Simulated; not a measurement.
# Spinning sidebands of ³¹P in Na₃FeCPO₇

Na₃FeCPO₇ in the monoclinic space group P2₁/m. Each Fe ion has spin 2; the little of its spin density that sits at the other nuclei shifts their NMR lines. That density was computed with PBEsol (U = 4 eV on Fe), relaxed atoms and all moments parallel, and scaled down to the polarisation that a field gives above the ordering temperature, as S(S + 1)/(T − θ), with θ set to zero, which leaves the size of the shifts rough. The spread of the sidebands comes from the dipole fields of the ions. The spectra are drawn for 11.7 T (201.8 MHz) and 320 K, with lines of a set width; real ones are often much broader and then run together.

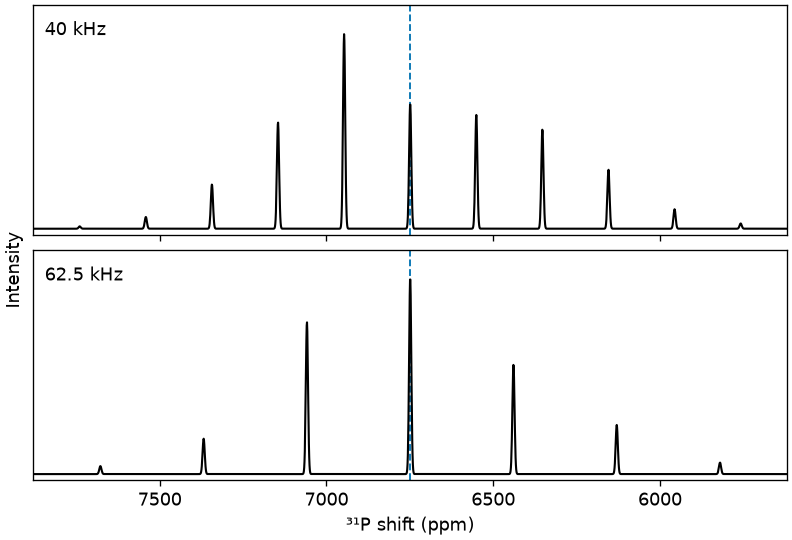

The isotropic line stands at 6749 ppm (dashed) in both spectra. All others are sidebands, 198 ppm apart at 40 kHz and 310 ppm at 62.5 kHz, so they move when the rate changes and give themselves away. At 40 kHz a sideband is even stronger than the isotropic line. Orbital shifts and those from an anisotropic g aren't included. The moment is taken as spin alone, though Fe in this state can carry an orbital part.

Measured cost: 45 s on 8 threads of Arm Neoverse V1, shared host (SCF and fields at the nuclei, PBEsol+U, spin-polarised, Na3FePCO7, 26 atoms, k-mesh 5×4×3, cutoff 420 eV).
